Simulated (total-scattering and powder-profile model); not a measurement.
# Peak widths in the powder pattern of BaCr₂P₄O₁₄: size and strain

BaCr₂P₄O₁₄ in the triclinic space group P1̄, with a = 6.253 Å, b = 6.282 Å, c = 7.978 Å, α = 96.6°, β = 101.5° and γ = 105.9° (computed by DFT). The lines were simulated for neutrons of 1.594 Å with everything equal but the crystallites: large ones, ones of 20 nm and 5 nm, and ones with a microstrain of 0.1 %. The left panel shows the shape that the simulation gives one line, without its neighbours; the right one shows the widths of all lines.

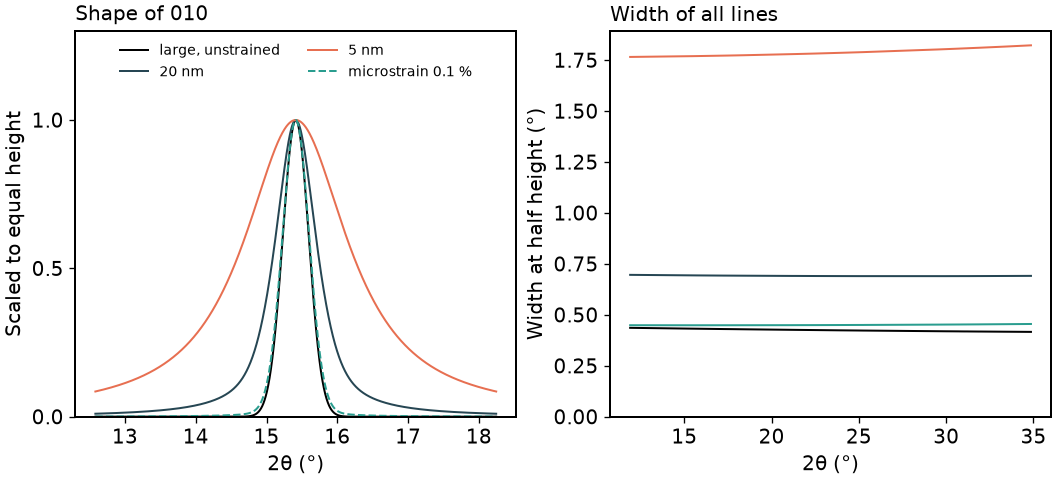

(010) at 15.4° is 0.432° wide for large, unstrained crystallites, which is the instrument's share, and 1.769° for crystallites of 5 nm. Scherrer's formula D = 0.9λ/(β cos θ), with the difference of 1.337° as β, gives 6.2 nm against the 5 nm put in; the two widths don't simply add, since the instrument's part is Gaussian and that of the size Lorentzian. Microstrain, a spread of the lattice constants, broadens lines by 4ε tan θ and so acts most at high angles, while the size broadens them by 1/cos θ, nearly evenly at low angles. That difference tells the two apart. Whether BaCr₂P₄O₁₄ takes this structure at room conditions isn't tested here.

Measured cost of a run of the study that this comes from (pymatgen, X-ray powder pattern, BaCr2P4O14): 1.2 s on 1 thread of Arm Neoverse V2, shared host.
